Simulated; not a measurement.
**The series with 54 electrons, Xe to Og⁶⁴⁺**

Aim: how levels and radii change as the nucleus grows at a fixed number of electrons, all in [Xe].

Method: Dirac Kohn-Sham, PBE, spin-unpolarised, spherical densities, finite nucleus. Code: a radial shooting solver on a logarithmic mesh, Libxc functionals.

### 1 The system

- electrons: 54
- ions: Xe, Sm⁸⁺, Yb¹⁶⁺, Pt²⁴⁺, Rn³²⁺, Pu⁴⁰⁺, No⁴⁸⁺, Ds⁵⁶⁺, Og⁶⁴⁺
- configuration: [Xe]

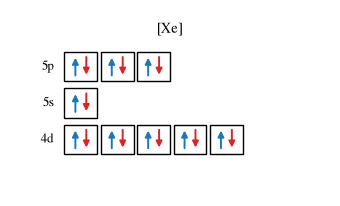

Outer shells as boxes.

### 2 Xe

Settings of this run:

```text
Z 54
configuration [Xe]
relativity Dirac
functional pbe,pbe
spin unpolarised
j_filling energy
nucleus finite rms 4.7859 fm
c 137.035999084
```

### 3 Sm⁸⁺

Settings of this run:

```text
Z 62
configuration [Xe] 6s0 4f0 5d0
relativity Dirac
functional pbe,pbe
spin unpolarised
j_filling energy
nucleus finite rms 5.0819 fm
c 137.035999084
```

### 4 Yb¹⁶⁺

Settings of this run:

```text
Z 70
configuration [Xe] 6s0 4f0 5d0
relativity Dirac
functional pbe,pbe
spin unpolarised
j_filling energy
nucleus finite rms 5.3108 fm
c 137.035999084
```

### 5 Pt²⁴⁺

Settings of this run:

```text
Z 78
configuration [Xe] 6s0 4f0 5d0
relativity Dirac
functional pbe,pbe
spin unpolarised
j_filling energy
nucleus finite rms 5.427 fm
c 137.035999084
```

### 6 Rn³²⁺

Settings of this run:

```text
Z 86
configuration [Xe] 6s0 4f0 5d0
relativity Dirac
functional pbe,pbe
spin unpolarised
j_filling energy
nucleus finite rms 5.6915 fm
c 137.035999084
```

### 7 Pu⁴⁰⁺

Settings of this run:

```text
Z 94
configuration [Xe] 6s0 4f0 5d0
relativity Dirac
functional pbe,pbe
spin unpolarised
j_filling energy
nucleus finite rms 5.8948 fm
c 137.035999084
```

### 8 No⁴⁸⁺

Settings of this run:

```text
Z 102
configuration [Xe] 6s0 4f0 5d0
relativity Dirac
functional pbe,pbe
spin unpolarised
j_filling energy
nucleus finite rms 5.8989 fm
c 137.035999084
```

### 9 Ds⁵⁶⁺

Settings of this run:

```text
Z 110
configuration [Xe] 6s0 4f0 5d0
relativity Dirac
functional pbe,pbe
spin unpolarised
j_filling energy
nucleus finite rms 6.0522 fm
c 137.035999084
```

### 10 Og⁶⁴⁺

Settings of this run:

```text
Z 118
configuration [Xe] 6s0 4f0 5d0
relativity Dirac
functional pbe,pbe
spin unpolarised
j_filling energy
nucleus finite rms 6.1352 fm
c 137.035999084
```

Before running it: what results should come out? Wanted: for each run, ion; E; ε(4d3/2); ε(4d5/2); ε(5s1/2); ε(5p1/2); ε(5p3/2); <r>(5p3/2).

As calculated:

```
  ion  E (hartree)  ε(4d3/2) (eV)  ε(4d5/2) (eV)  ε(5s1/2) (eV)  ε(5p1/2) (eV)  ε(5p3/2) (eV)  <r>(5p3/2) (bohr)
   Xe  -7450.00514        -60.491        -58.506        -19.713         -9.086         -7.855              2.353
 Sm⁸⁺  -10416.3355        -285.89        -280.56        -161.74        -139.33        -133.07              1.342
Yb¹⁶⁺  -13967.6382        -636.64        -625.16        -391.68        -357.22        -340.67             0.9949
Pt²⁴⁺  -18144.6854        -1104.7        -1083.1        -706.19        -659.05        -624.04             0.7989
Rn³²⁺  -23003.6669        -1689.3        -1652.1        -1108.7        -1048.0        -982.22             0.6695
Pu⁴⁰⁺  -28622.8266        -2391.4        -2331.3        -1605.6        -1530.4        -1415.6             0.5765
No⁴⁸⁺  -35114.6933        -3212.6        -3120.4        -2206.6        -2115.9        -1925.0             0.5060
Ds⁵⁶⁺  -42639.6951        -4155.2        -4019.4        -2925.8        -2819.6        -2511.9             0.4505
Og⁶⁴⁺  -51451.2292        -5221.6        -5027.8        -3783.7        -3665.0        -3177.7             0.4055
```

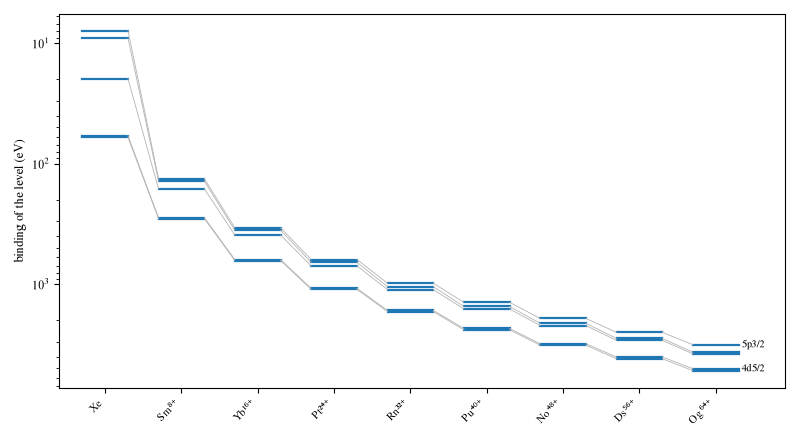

The outer levels along the series, on a logarithmic scale; empty levels red.

What this shows: From Xe to Og⁶⁴⁺ the 5p3/2 level deepens by a factor 405 and shrinks by a factor 5.80. The order of these tabulated levels, which need not hold every outer shell, does not change along the series. The configuration is held, so it need not be the ground state of every ion.

Time and hardware: 9 timed runs behind this took 0.16 to 0.18 s of wall time each (median 0.17 s), on one thread (processor not recorded).
